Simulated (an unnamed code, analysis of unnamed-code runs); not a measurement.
# Na2WO4 (Fd-3m): Na_i (8-fold void), q = −1

Wanted: the geometry of Na_i (8-fold void) at charge −1 in Na2WO4 (Fd-3m), and the states that it brings. We take a cell of 56 host atoms with 1 Na put in.

Main program and level: unnamed code; plane-wave PAW DFT, PBEsol; relaxation and single points of a defect supercell at fixed charge in a uniform background.

## (1) Set-up

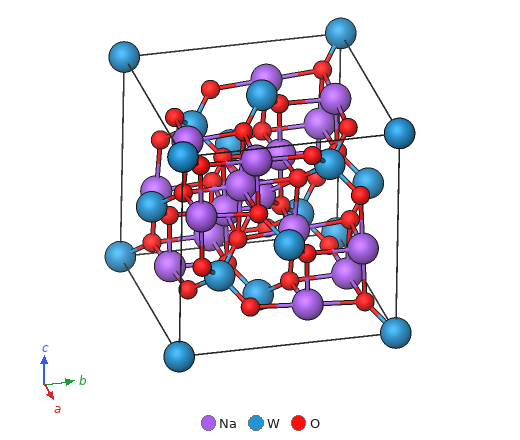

The starting structure, seen slightly off an axis (sodium purple, tungsten blue, oxygen red). Bonds to atoms that aren't drawn are left out. Some periodic images of atoms are drawn too.

The cell holds 57 atoms: 17 Na, 8 W and 32 O. Cell: a = 9.109 Å, b = 9.109 Å, c = 9.109 Å, α = 90.0°, β = 90.0°, γ = 90.0°. It derives from Na2WO4 (space group Fd-3m). Nearest the centre at fractional (0.250, 0.250, 0.250): Na57 at 0.00 Å, Na1 at 1.97 Å, Na13 at 1.97 Å, Na5 at 1.97 Å, Na9 at 1.97 Å, O41 at 2.16 Å, O45 at 2.16 Å, O49 at 2.16 Å. The cell carries charge −1.

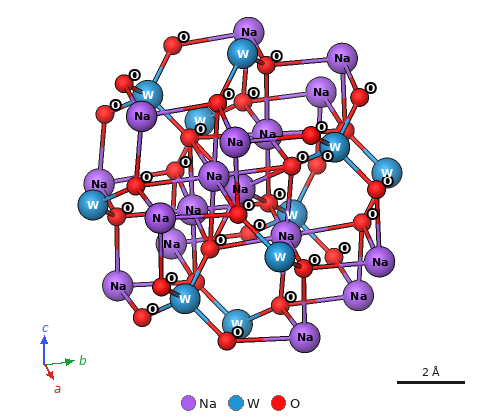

The atoms within 5 Å of the centre.

The host's dielectric constants go in as inputs: 2.87 for the electrons alone, 6.09 with the ions, from a response run on this crystal (DFPT, PBEsol) at that run's own cell.

The cell's shortest repeat is 9.1 Å.

## (2) Relaxing the atoms, PBEsol

Each atom starts 0.05 Å or so off its site in a random direction: a symmetric start keeps its symmetry, and would miss off-centre moves and Jahn–Teller distortions. Forces are taken at the zone centre alone. The cell holds 1 electron more than the neutral one, with a uniform background that keeps it neutral on the whole.

qm1.relax_smeared/input.yaml

```yaml
crystal:
  lattice:
    - [9.1091061, 0.0, 0.0]
    - [0.0, 9.1091061, 0.0]
    - [0.0, 0.0, 9.1091061]
  atoms:
    - { symbol: Na, position: [0.125, 0.375, 0.375] }
    - { symbol: Na, position: [0.125, 0.875, 0.875] }
    - { symbol: Na, position: [0.625, 0.375, 0.875] }
    - { symbol: Na, position: [0.625, 0.875, 0.375] }
    - { symbol: Na, position: [0.375, 0.125, 0.375] }
    - { symbol: Na, position: [0.375, 0.625, 0.875] }
    - { symbol: Na, position: [0.875, 0.125, 0.875] }
    - { symbol: Na, position: [0.875, 0.625, 0.375] }
    - { symbol: Na, position: [0.375, 0.375, 0.125] }
    - { symbol: Na, position: [0.375, 0.875, 0.625] }
    - { symbol: Na, position: [0.875, 0.375, 0.625] }
    - { symbol: Na, position: [0.875, 0.875, 0.125] }
    - { symbol: Na, position: [0.125, 0.125, 0.125] }
    - { symbol: Na, position: [0.125, 0.625, 0.625] }
    - { symbol: Na, position: [0.625, 0.125, 0.625] }
    - { symbol: Na, position: [0.625, 0.625, 0.125] }
    - { symbol: W, position: [0.25, 0.25, 0.75] }
    - { symbol: W, position: [0.25, 0.75, 0.25] }
    - { symbol: W, position: [0.75, 0.25, 0.25] }
    - { symbol: W, position: [0.75, 0.75, 0.75] }
    - { symbol: W, position: [0.0, 0.0, 0.5] }
    - { symbol: W, position: [0.0, 0.5, 0.0] }
    - { symbol: W, position: [0.5, 0.0, 0.0] }
    - { symbol: W, position: [0.5, 0.5, 0.5] }
    - { symbol: O, position: [0.36328797, 0.13671203, 0.63671203] }
    - { symbol: O, position: [0.36328797, 0.63671203, 0.13671203] }
    - { symbol: O, position: [0.86328797, 0.13671203, 0.13671203] }
    - { symbol: O, position: [0.86328797, 0.63671203, 0.63671203] }
    - { symbol: O, position: [0.13671203, 0.36328797, 0.63671203] }
    - { symbol: O, position: [0.13671203, 0.86328797, 0.13671203] }
    - { symbol: O, position: [0.63671203, 0.36328797, 0.13671203] }
    - { symbol: O, position: [0.63671203, 0.86328797, 0.63671203] }
    - { symbol: O, position: [0.13671203, 0.13671203, 0.86328797] }
    - { symbol: O, position: [0.13671203, 0.63671203, 0.36328797] }
    - { symbol: O, position: [0.63671203, 0.13671203, 0.36328797] }
    - { symbol: O, position: [0.63671203, 0.63671203, 0.86328797] }
    - { symbol: O, position: [0.36328797, 0.36328797, 0.86328797] }
    - { symbol: O, position: [0.36328797, 0.86328797, 0.36328797] }
    - { symbol: O, position: [0.86328797, 0.36328797, 0.36328797] }
    - { symbol: O, position: [0.86328797, 0.86328797, 0.86328797] }
    - { symbol: O, position: [0.38671203, 0.11328797, 0.11328797] }
    - { symbol: O, position: [0.38671203, 0.61328797, 0.61328797] }
    - { symbol: O, position: [0.88671203, 0.11328797, 0.61328797] }
    - { symbol: O, position: [0.88671203, 0.61328797, 0.11328797] }
    - { symbol: O, position: [0.11328797, 0.38671203, 0.11328797] }
    - { symbol: O, position: [0.11328797, 0.88671203, 0.61328797] }
    - { symbol: O, position: [0.61328797, 0.38671203, 0.61328797] }
    - { symbol: O, position: [0.61328797, 0.88671203, 0.11328797] }
    - { symbol: O, position: [0.11328797, 0.11328797, 0.38671203] }
    - { symbol: O, position: [0.11328797, 0.61328797, 0.88671203] }
    - { symbol: O, position: [0.61328797, 0.11328797, 0.88671203] }
    - { symbol: O, position: [0.61328797, 0.61328797, 0.38671203] }
    - { symbol: O, position: [0.38671203, 0.38671203, 0.38671203] }
    - { symbol: O, position: [0.38671203, 0.88671203, 0.88671203] }
    - { symbol: O, position: [0.88671203, 0.38671203, 0.88671203] }
    - { symbol: O, position: [0.88671203, 0.88671203, 0.38671203] }
  supercell: [1, 1, 1]
  defects: [{ interstitial: { symbol: Na, position: [0.25, 0.25, 0.25] } }]
total_charge: -1
basis:
  ecutwfc: 420
  xc_grid: 2
hamiltonian:
  xc: pbesol
kpoints:
  mp_grid: { grid: [1, 1, 1] }
scf:
  occupations: { method: fermi_dirac, width: 0.01 }
  max_iter: 60
output:
  forces: true
  charged_corrections: { epsilon: 2.87, static_epsilon: 6.09 }
relax:
  f_tol: 0.01
  max_steps: 80
  random_displacement: { amplitude: 0.05, seed: 763 }
checkpoint:
  write: "../qm1.relax_smeared.run"
  compress: false
  write_wavefunctions: true
  write_every: 100000
```

Run with:

```
$ dft run input.yaml --threads 4 --pin off --max-ram 7536MiB --backend cpu --events-out ev --progress --plain --runs-dir out
```

Numbers of over 12 decimals in the logs are rounded to 6 here.

The program printed:

```text
[... repeated set-up lines and file paths are left out, and long positions are rounded to six places ...]
Engine: dft, aarch64-unknown-linux-gnu
Pseudopotentials: kind: paw
Pseudopotential: Na, paw, valence charge 9, recommended cutoff 420 eV (normal), Na.paw
Pseudopotential: W, paw, valence charge 14, recommended cutoff 420 eV (normal), W.paw
Pseudopotential: O, paw, valence charge 6, recommended cutoff 420 eV (normal), O.paw
Functional definition: PBEsol
  exchange = pbesol_x
  correlation = pbesol_c
Crystal: 57 atoms, lattice volume = 755.835 Å³
Basis set: ecut = 420 eV, 14771 PW (Γ), exchange–correlation on 128×128×128 points (8 copies of the dense FFT grid, shifted against one another)
Bands: 286, of which v1, the nominal top of the filled ones, is band 229 counted from 1 (228 counted from 0)
Symmetry: 1 space group operations
k-points: 1
Non-local potential: Na, projectors of the file, l = 0: 3, l = 1: 2, l = 2: 1
Non-local potential: W, projectors of the file, l = 0: 3, l = 1: 2, l = 2: 2, l = 3: 1
Non-local potential: O, projectors of the file, l = 0: 2, l = 1: 2, l = 2: 1
PAW form: soft (Blöchl's): semilocal exchange-correlation on the pseudo side does not see the compensation charge
PAW frozen core: Na, regenerated for the run's functional, and the local potential with it (the file was generated under x = pbe(κ = 0.804, μ = 0.219515), c = pbe(β = 0.066725))
PAW frozen core: W, regenerated for the run's functional, and the local potential with it (the file was generated under x = pbe(κ = 0.804, μ = 0.219515), c = pbe(β = 0.066725))
PAW frozen core: O, regenerated for the run's functional, and the local potential with it (the file was generated under x = pbe(κ = 0.804, μ = 0.219515), c = pbe(β = 0.066725))
PAW one-centre angular grid: Na, 110 points (default); XC on 64 Gauss nodes
PAW one-centre angular grid: W, 590 points (default); XC on 64 Gauss nodes
PAW one-centre angular grid: O, 110 points (default); XC on 64 Gauss nodes
Initial density: superposition of atomic densities (neutral atoms scaled as one to the charged cell's electrons: chi_scale 0, normalization atom), corrected by the library's trained network
Initial wavefunctions: pseudopotential atomic-orbital guess
Functional: x = pbesol(κ = 0.804, μ = 0.123457), c = pbesol(β = 0.046)
SCF iter   1: F=—  HF=-130155.926479 eV  |F-HF|=—  |Δ(HF+E_count)|=         —  Δρ=9.77e-1  dr2=4.36e4  ethr=1.77e-3  ⟨swp⟩=29.0  Hψ=4282  notcnv=0  defer=41
preconditioner: auto → LDOS  [insulator: Δε(μ)=0.064 eV  Ē_g=16.819 eV  σ=0.010 eV  W_gap=0.92  n_scr=202 (ndim 8)  ℏωp=24.1 eV  f_vac=0.165  D(μ)=15.07/eV (n_scr^D=80)  ε∞_Penn≈3.1  β→1.0]
SCF iter   2: F=—  HF=-144675.499719 eV  |F-HF|=—  |Δ(HF+E_count)|=    1.45e4  Δρ=1.79e0  dr2=8.33e4  ethr=1.77e-3  ⟨swp⟩=38.0  Hψ=8144  notcnv=0  defer=56
SCF iter   3: F=—  HF=-132710.599701 eV  |F-HF|=—  |Δ(HF+E_count)|=    1.20e4  Δρ=1.22e0  dr2=3.57e4  ethr=1.77e-3  ⟨swp⟩=30.0  Hψ=6251  notcnv=0  defer=56
SCF iter   4: F=—  HF=-127350.002910 eV  |F-HF|=—  |Δ(HF+E_count)|=    5.36e3  Δρ=7.61e-1  dr2=1.45e4  ethr=1.77e-3  ⟨swp⟩=31.0  Hψ=6952  notcnv=0  defer=54
SCF iter   5: F=—  HF=-125549.853050 eV  |F-HF|=—  |Δ(HF+E_count)|=    1.80e3  Δρ=4.05e-1  dr2=1.69e3  ethr=1.77e-3  ⟨swp⟩=24.0  Hψ=4686  notcnv=0  defer=51
SCF iter   6: F=—  HF=-125314.340732 eV  |F-HF|=—  |Δ(HF+E_count)|=    2.36e2  Δρ=2.73e-1  dr2=5.70e2  ethr=1.77e-3  ⟨swp⟩=12.0  Hψ=1915  notcnv=0  defer=53
SCF iter   7: F=—  HF=-125227.062220 eV  |F-HF|=—  |Δ(HF+E_count)|=    8.73e1  Δρ=1.93e-1  dr2=8.10e2  ethr=1.77e-3  ⟨swp⟩=14.0  Hψ=1509  notcnv=0  defer=56
SCF iter   8: F=—  HF=-125141.261487 eV  |F-HF|=—  |Δ(HF+E_count)|=    8.58e1  Δρ=1.05e-1  dr2=1.49e2  ethr=1.77e-3  ⟨swp⟩=13.0  Hψ=1424  notcnv=0  defer=51
SCF iter   9: F=—  HF=-125119.904026 eV  |F-HF|=—  |Δ(HF+E_count)|=    2.14e1  Δρ=6.19e-2  dr2=3.67e1  ethr=1.77e-3  ⟨swp⟩=10.0  Hψ=695  notcnv=0  defer=54
SCF iter  10: F=—  HF=-125116.943472 eV  |F-HF|=—  |Δ(HF+E_count)|=    2.96e0  Δρ=4.94e-2  dr2=3.65e1  ethr=1.77e-3  ⟨swp⟩=11.0  Hψ=981  notcnv=0  defer=52
SCF iter  11: F=—  HF=-125114.664683 eV  |F-HF|=—  |Δ(HF+E_count)|=    2.28e0  Δρ=3.69e-2  dr2=2.24e1  ethr=1.77e-3  ⟨swp⟩=17.0  Hψ=969  notcnv=0  defer=51
SCF iter  12: F=—  HF=-125113.085359 eV  |F-HF|=—  |Δ(HF+E_count)|=    1.58e0  Δρ=2.68e-2  dr2=1.40e1  ethr=1.77e-3  ⟨swp⟩=8.0  Hψ=441  notcnv=0  defer=51
SCF iter  13: F=—  HF=-125113.102656 eV  |F-HF|=—  |Δ(HF+E_count)|=   1.73e-2  Δρ=1.71e-2  dr2=2.88e0  ethr=1.77e-3  ⟨swp⟩=5.0  Hψ=694  notcnv=0  defer=54
SCF iter  14: F=—  HF=-125112.778146 eV  |F-HF|=—  |Δ(HF+E_count)|=   3.25e-1  Δρ=1.10e-2  dr2=1.13e0  ethr=6.30e-4  ⟨swp⟩=13.0  Hψ=871  notcnv=0  defer=47
SCF iter  15: F=—  HF=-125112.765685 eV  |F-HF|=—  |Δ(HF+E_count)|=   1.25e-2  Δρ=6.25e-3  dr2=5.20e-1  ethr=2.47e-4  ⟨swp⟩=5.0  Hψ=479  notcnv=0  defer=50
SCF iter  16: F=—  HF=-125112.698911 eV  |F-HF|=—  |Δ(HF+E_count)|=   6.68e-2  Δρ=3.50e-3  dr2=1.67e-1  ethr=1.13e-4  ⟨swp⟩=5.0  Hψ=397  notcnv=0  defer=54
SCF iter  17: F=—  HF=-125112.670242 eV  |F-HF|=—  |Δ(HF+E_count)|=   2.87e-2  Δρ=2.27e-3  dr2=5.44e-2  ethr=3.64e-5  ⟨swp⟩=10.0  Hψ=560  notcnv=0  defer=55
SCF iter  18: F=—  HF=-125112.661682 eV  |F-HF|=—  |Δ(HF+E_count)|=   8.56e-3  Δρ=1.21e-3  dr2=1.19e-2  ethr=1.19e-5  ⟨swp⟩=10.0  Hψ=560  notcnv=0  defer=50
SCF iter  19: F=—  HF=-125112.659902 eV  |F-HF|=—  |Δ(HF+E_count)|=   1.78e-3  Δρ=5.23e-4  dr2=2.54e-3  ethr=2.59e-6  ⟨swp⟩=9.0  Hψ=646  notcnv=0  defer=46
SCF iter  20: F=—  HF=-125112.659588 eV  |F-HF|=—  |Δ(HF+E_count)|=   3.13e-4  Δρ=2.50e-4  dr2=6.76e-4  ethr=5.55e-7  ⟨swp⟩=7.0  Hψ=462  notcnv=0  defer=44
SCF iter  21: F=—  HF=-125112.666161 eV  |F-HF|=—  |Δ(HF+E_count)|=   6.57e-3  Δρ=1.26e-4  dr2=1.12e-4  ethr=1.48e-7  ⟨swp⟩=8.0  Hψ=803  notcnv=0  defer=44
SCF iter  22: F=—  HF=-125112.666162 eV  |F-HF|=—  |Δ(HF+E_count)|=   1.45e-6  Δρ=5.34e-5  dr2=1.33e-5  ethr=2.44e-8  ⟨swp⟩=7.0  Hψ=723  notcnv=0  defer=44
SCF iter  23: F=—  HF=-125112.666165 eV  |F-HF|=—  |Δ(HF+E_count)|=   2.35e-6  Δρ=2.59e-5  dr2=3.69e-6  ethr=2.91e-9  ⟨swp⟩=8.0  Hψ=705  notcnv=0  defer=44
SCF iter  24: F=-125112.666165 eV  HF=-125112.666166 eV  |F-HF|=6.65e-7  |Δ(HF+E_count)|=   7.10e-7  Δρ=1.38e-5  dr2=1.27e-6  ethr=5.46e-10  ⟨swp⟩=10.0  Hψ=922  notcnv=0
SCF 1 converged in 24 iterations: F = -125112.666165 eV  dr2 = 1.27e-6
  greatest PAW one-centre occupation: 1.001 electrons in one spin orbital (limit 2), on the Na atom at site 4 (counted from 0), in its partial waves of l = 1
[...]
relax step  21: F+E_penalty+E_count = -125116.89036287 eV  Δ(F+E_penalty+E_count) = -1.464e-1 eV  max|allowed force component| = 3.551e-1 eV/Å  Δτ_max = 0.1944 Å  (6 SCF iters, dr2 threshold 1.00e-4 eV, accepted)
relax step  22: F+E_penalty+E_count = -125117.03087661 eV  Δ(F+E_penalty+E_count) = -1.405e-1 eV  max|allowed force component| = 2.892e-1 eV/Å  Δτ_max = 0.1901 Å  (6 SCF iters, dr2 threshold 1.00e-4 eV, accepted)
relax step  23: F+E_penalty+E_count = -125117.16592500 eV  Δ(F+E_penalty+E_count) = -1.350e-1 eV  max|allowed force component| = 1.901e-1 eV/Å  Δτ_max = 0.1907 Å  (6 SCF iters, dr2 threshold 5.55e-5 eV, accepted)
relax step  24: F+E_penalty+E_count = -125117.27981287 eV  Δ(F+E_penalty+E_count) = -1.139e-1 eV  max|allowed force component| = 2.108e-1 eV/Å  Δτ_max = 0.2000 Å  (8 SCF iters, dr2 threshold 1.56e-5 eV, accepted)
relax step  25: F+E_penalty+E_count = -125117.35099677 eV  Δ(F+E_penalty+E_count) = -7.118e-2 eV  max|allowed force component| = 1.499e-1 eV/Å  Δτ_max = 0.1938 Å  (7 SCF iters, dr2 threshold 1.92e-5 eV, accepted)
relax step  26: F+E_penalty+E_count = -125117.33759002 eV  Δ(F+E_penalty+E_count) = +1.341e-2 eV  max|allowed force component| = 4.223e-1 eV/Å  Δτ_max = 0.2000 Å  (8 SCF iters, dr2 threshold 1.14e-5 eV, rejected (line search))
relax step  27: F+E_penalty+E_count = -125117.37451098 eV  Δ(F+E_penalty+E_count) = -2.351e-2 eV  max|allowed force component| = 8.710e-2 eV/Å  Δτ_max = 0.0983 Å  (10 SCF iters, accepted)
relax step  28: F+E_penalty+E_count = -125117.38371469 eV  Δ(F+E_penalty+E_count) = -9.204e-3 eV  max|allowed force component| = 6.351e-2 eV/Å  Δτ_max = 0.1000 Å  (8 SCF iters, dr2 threshold 2.56e-6 eV, accepted)
relax step  29: F+E_penalty+E_count = -125117.38591376 eV  Δ(F+E_penalty+E_count) = -2.199e-3 eV  max|allowed force component| = 3.317e-2 eV/Å  Δτ_max = 0.0236 Å  (7 SCF iters, dr2 threshold 1.36e-6 eV, accepted)
relax step  30: F+E_penalty+E_count = -125117.38659395 eV  Δ(F+E_penalty+E_count) = -6.802e-4 eV  max|allowed force component| = 1.688e-2 eV/Å  Δτ_max = 0.0105 Å  (8 SCF iters, dr2 threshold 3.00e-7 eV, accepted)
relax step  31: F+E_penalty+E_count = -125117.38561512 eV  Δ(F+E_penalty+E_count) = +9.788e-4 eV  max|allowed force component| = 6.375e-2 eV/Å  Δτ_max = 0.0240 Å  (9 SCF iters, rejected (line search))
SCF iter   1: F=—  HF=-125117.387944 eV  |F-HF|=—  |Δ(HF+E_count)|=         —  Δρ=9.81e-4  dr2=7.81e-3  ethr=1.60e-5  ⟨swp⟩=5.0  Hψ=634  notcnv=0  defer=37
SCF iter   2: F=—  HF=-125117.386688 eV  |F-HF|=—  |Δ(HF+E_count)|=   1.26e-3  Δρ=5.80e-4  dr2=2.04e-3  ethr=1.70e-6  ⟨swp⟩=2.0  Hψ=385  notcnv=0  defer=47
SCF iter   3: F=—  HF=-125117.386330 eV  |F-HF|=—  |Δ(HF+E_count)|=   3.58e-4  Δρ=3.05e-4  dr2=7.88e-4  ethr=4.44e-7  ⟨swp⟩=2.0  Hψ=417  notcnv=0  defer=47
SCF iter   4: F=—  HF=-125117.386145 eV  |F-HF|=—  |Δ(HF+E_count)|=   1.85e-4  Δρ=7.73e-5  dr2=4.91e-5  ethr=1.72e-7  ⟨swp⟩=2.0  Hψ=414  notcnv=0  defer=47
SCF iter   5: F=—  HF=-125117.386927 eV  |F-HF|=—  |Δ(HF+E_count)|=   7.82e-4  Δρ=3.73e-5  dr2=7.69e-6  ethr=1.07e-8  ⟨swp⟩=2.0  Hψ=453  notcnv=0  defer=47
SCF iter   6: F=—  HF=-125117.386930 eV  |F-HF|=—  |Δ(HF+E_count)|=   2.96e-6  Δρ=1.82e-5  dr2=2.53e-6  ethr=1.68e-9  ⟨swp⟩=2.0  Hψ=417  notcnv=0  defer=47
SCF iter   7: F=—  HF=-125117.386930 eV  |F-HF|=—  |Δ(HF+E_count)|=   2.18e-8  Δρ=6.26e-6  dr2=3.40e-7  ethr=5.53e-10  ⟨swp⟩=2.0  Hψ=357  notcnv=0  defer=47
SCF iter   8: F=-125117.386930 eV  HF=-125117.386930 eV  |F-HF|=2.59e-8  |Δ(HF+E_count)|=   1.14e-8  Δρ=2.40e-6  dr2=4.05e-8  ethr=2.18e-11  ⟨swp⟩=4.0  Hψ=807  notcnv=0
SCF 32 converged in 8 iterations: F = -125117.386930 eV  dr2 = 4.05e-8
relax step  32: F+E_penalty+E_count = -125117.38693007 eV  Δ(F+E_penalty+E_count) = -3.361e-4 eV  max|allowed force component| = 7.429e-3 eV/Å  Δτ_max = 0.0085 Å  (8 SCF iters, accepted)
NSCF: frozen V_eff on 1 k-points
the band table was solved once a step of the walk had ended and its energy, with any forces and stress, was formed, with the checks that follow a solve (1035 applications of the Hamiltonian). They found nothing against the state; [...]
SCF converged after 8 iterations
Free energy (F): -125117.386930 eV
Harris-Foulkes:  -125117.386930 eV  (|F-HF|=2.59e-8)
Internal energy: -125117.386930 eV  (E = F + TS)
E sigma→0 (E₀):  -125117.386930 eV
Fermi energy:    9.023357 eV
--- Per-component energies (eV) ---
  E_band       = -5870.675017
  E_kinetic    = 11237.147522
  E_local      = -41159.253881  (includes V_loc(G=0)·N_el)
  E_nonlocal   = 3541.199472
  E_hartree    = 14527.950968
  E_xc         = -5101.897370
  E_vxc        = -5737.206641  (∫ρ·V_xc dr)
  E_paw        = -76665.203214  (= ΣΔE_a)
  E_vpaw       = -2808.541822  (= ΣTr[D̂ρ^β])
  E_aug_tail   = 0.077683  (compensation charges beyond the density's cutoff)
  E_ewald      = -31501.241455
  E_core_change = 3.833345  (= ΣΔE_core)
  E_smearing   = -0.000000  (= −TS)
  E_closure    = -0.000000  (closes the sum)
  E_deformation_potential = -14.543803  (in the stress; not in F)
  Σ components = -125117.386930   (vs F -125117.386930, Δ=0.00e0)
--- Forces (eV/Å), atoms counted from 1 ---
  atom   1  Na    -0.00104916     0.00014478     0.00053987
  atom   2  Na    -0.00075113    -0.00070622     0.00257521
  [... 2 atoms left out ...]
  atom   5  Na     0.00145757    -0.00197974     0.00169685
  [... 3 atoms left out ...]
  atom   9  Na     0.00047687     0.00077485    -0.00122492
  [... 3 atoms left out ...]
  atom  13  Na     0.00183297    -0.00441679    -0.00058962
  [... 11 atoms left out ...]
  atom  25  O      0.00147614     0.00140156    -0.00050717
  [... 15 atoms left out ...]
  atom  41  O      0.00084882     0.00057554     0.00192200
  [... 3 atoms left out ...]
  atom  45  O     -0.00049388    -0.00341756    -0.00090709
  [... 3 atoms left out ...]
  atom  49  O      0.00243323     0.00025112    -0.00243801
  [... 3 atoms left out ...]
  atom  53  O     -0.00146428     0.00229477    -0.00046975
  [... 3 atoms left out ...]
  atom  57  Na    -0.00411486    -0.00160908     0.00092207
  max |Σ_I F_I| component: 7.63e-5 eV/Å
--- Charged-cell corrections in eV (Makov–Payne, q = -1.000 e, ε = 6.090) ---
  F (periodic)     = -125117.386930  (uncorrected; the corrections below are reported, never added to it)
  E_corr1          = +0.368242  (monopole, q²α_M/2εL)
  F Makov-Payne    = -125117.018688  (F + E_corr1; no measured alignment; for a localised charge, not one spread in a band: unchecked)
  no potential alignment in this run, which stands beside a crystal: run the host's input off dft write-host-input, and read the two finished runs by dft place-levels (neither reads a slab, a wire or a sheet, whose cell leaves a vacuum)
--- Band table (eV) ---
  k-point 0: bands = ["-68.5457", "-68.5228", "-68.4773", "-68.4671", [... 278 left out ...] "14.5798", "14.6092", "14.6638", "14.7204"]
--- Relaxed structure (32 steps of the walk, 30 accepted, 0 SCFs on fresh bases) ---
  F+E_penalty+E_count = -125117.38693007 eV   max|allowed force component| = 7.429e-3 eV/Å
  atoms:
    - { symbol: Na, position: [0.138327, 0.388264, 0.385886] }
    - { symbol: Na, position: [0.123851, 0.873667, 0.866425] }
    [... 2 atoms left out ...]
    - { symbol: Na, position: [0.380103, 0.115845, 0.377355] }
    [... 3 atoms left out ...]
    - { symbol: Na, position: [0.388139, 0.388235, 0.137045] }
    [... 3 atoms left out ...]
    - { symbol: Na, position: [0.156517, -0.002776, 0.169204] }
    [... 11 atoms left out ...]
    - { symbol: O, position: [0.364723, 0.135292, 0.637677] }
    [... 15 atoms left out ...]
    - { symbol: O, position: [0.370537, 0.118376, 0.113433] }
    [... 3 atoms left out ...]
    - { symbol: O, position: [0.141824, 0.456417, 0.141334] }
    [... 3 atoms left out ...]
    - { symbol: O, position: [0.115016, 0.119348, 0.381059] }
    [... 3 atoms left out ...]
    - { symbol: O, position: [0.397465, 0.372416, 0.394886] }
    [... 3 atoms left out ...]
    - { symbol: Na, position: [0.075780, 0.247326, 0.063911] }
```

It took 2.3 min on 4 threads of Arm Neoverse V2, shared host; peak memory 1 GiB; 8.5 min of CPU time.

(Continued in part 2 of 2.)

[Logs are printed without paths, hosts, clocks, repeated set-up lines and the standing remarks that a program may print on its own settings, such as how far it seeks lower states.]

[Hosts, paths, dates, database ids (printed as entryN), source tags and the programs' standing remarks are cut or masked in the printed files.]

[A defect's name tells the site on which it was built; relaxed atoms can leave that site.]

[For some hosts the program warned that the k-mesh of the response run may be too coarse for force constants and the static dielectric constant; such warnings are not shown here.]
